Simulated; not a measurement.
# Lattice vibrations of LuAs along high-symmetry lines

LuAs in the cubic space group Fm3̄m, a = 5.610 Å. The phonons were computed with PBEsol from force constants that density-functional perturbation theory gave on 4 × 4 × 4 wavevectors (a plane-wave cutoff of 420 eV and 12 × 12 × 12 k-points), at the computed lattice constants. Acoustic and optical branches have colours of their own. The density of states is smoothed a little.

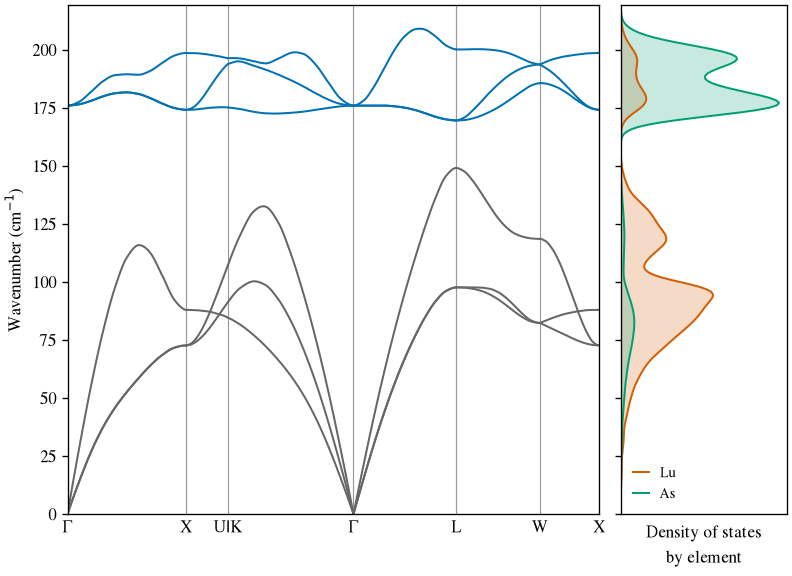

With two atoms in the primitive cell there are six branches, three of them acoustic. The top of the dispersion is 209 cm⁻¹, reached between L and Γ, about 40 % of the way from L. A gap from 149 to 170 cm⁻¹ parts the acoustic from the optical branches. Under the gap Lu carries about 85 % of the kinetic energy, over it As carries about 85 %. Half of the modes lie below 149 cm⁻¹, and the density of states is highest near 177 cm⁻¹. Along Γ–X, for example, the two lowest branches coincide: they are the transverse acoustic pair, which reaches 72.6 cm⁻¹ at X.

```
point              frequencies (cm⁻¹)
    Γ              0.0 (3×), 176 (3×)
    X  72.6 (2×), 87.9, 174 (2×), 199
 U, K  84.6, 91.2, 107, 175, 194, 196
    L   97.6 (2×), 149, 170 (2×), 200
    W   82.3 (2×), 118, 186, 194 (2×)
```

Measured cost: 3.2 min on 4 threads of AMD EPYC 9R45 (Zen 5), shared host (DFPT phonons, PBEsol, LuAs, 2 atoms, k-mesh 12×12×12, cutoff 420 eV, q-mesh 4×4×4).
